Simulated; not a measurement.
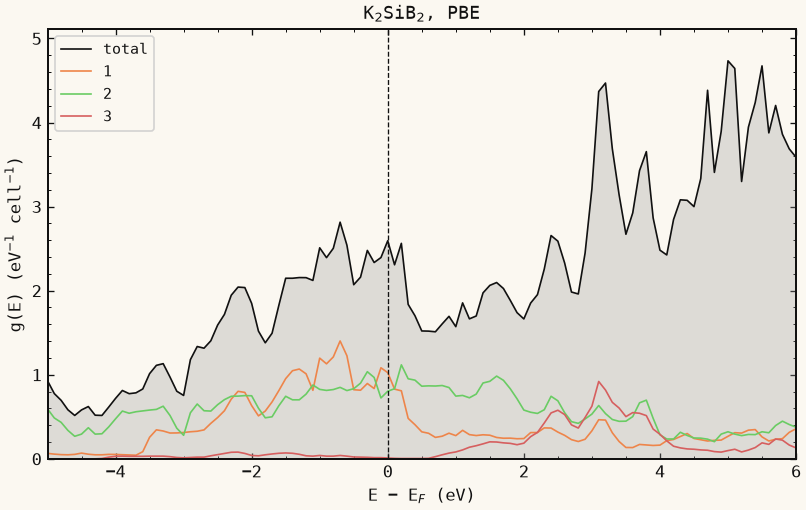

Density of states. Energies are counted from the Fermi level. The partial curves are projected on Löwdin-orthogonalised atomic shells; they sum to less than the total at higher energies, where shells without a projector contribute.

Structure: K₂SiB₂, space group I4/mmm (No. 139), 5 atoms in the cell.

Method: DFT PBE, scalar-relativistic, plane waves, PAW, no spin polarisation, 18×18×18 k mesh, 420 eV cutoff, Gaussian smearing of 0.1 eV.

> Assign each number in the legend. The candidates: B 2p, K 4s, Si 3p.

1 is Si 3p; 2 is B 2p; 3 is K 4s.

> What is the density of states at the Fermi level?

It is a metal. The density of states at the Fermi level is about 2.4 per eV and cell (mean within 0.25 eV), or 0.49 per atom.

The structure is an invented one, so it need not be a known or stable phase.

The PBE single point behind this (5 atoms in its input) took 2.4 min on one thread of Arm Neoverse V2, with a peak memory of 1.4 GiB. The host was shared, so the time is rough. The program was a development build.
